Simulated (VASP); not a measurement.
# Counting the atoms in a cell of VRu

VRu (space group Pm3̄m, No. 221), with a = 2.972 Å. Cell and atoms were relaxed with PBEsol in VASP.

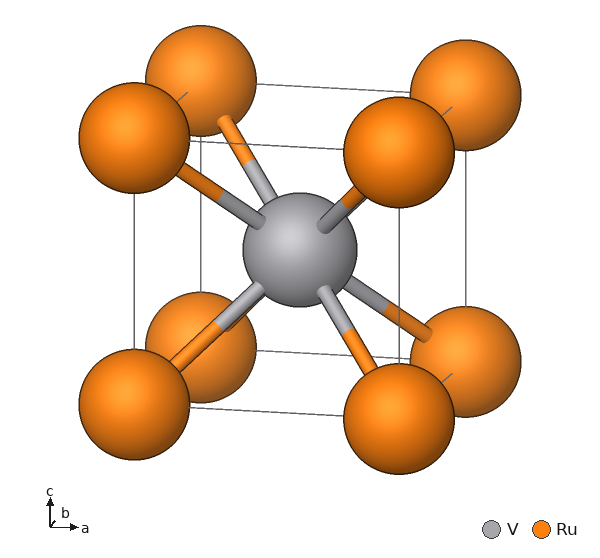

The picture shows more atoms than one cell owns: a corner is shared by eight cells, an edge by four and a face by two. That gives:

| element | place | drawn | share of each | atoms |
| --- | --- | --- | --- | --- |
| V | inside | 1 | 1 | 1 |
| Ru | at a corner | 8 | 1/8 | 1 |

So the cell holds 1 V and 1 Ru, which is one formula unit of VRu.

Its volume is 26.25 Å³ and the atoms in it weigh 152.01 u, so the density is 152.01 × 1.6605 / 26.25 = 9.62 g/cm³.

Measured cost: 37 s on 2 MPI ranks of Intel Xeon Platinum 8259CL at 2.50GHz (Skylake/Cascade Lake), shared host (VASP, cell relaxation, PBEsol, spin-polarised, VRu, 2 atoms, k-mesh 8×8×8, cutoff 520 eV).
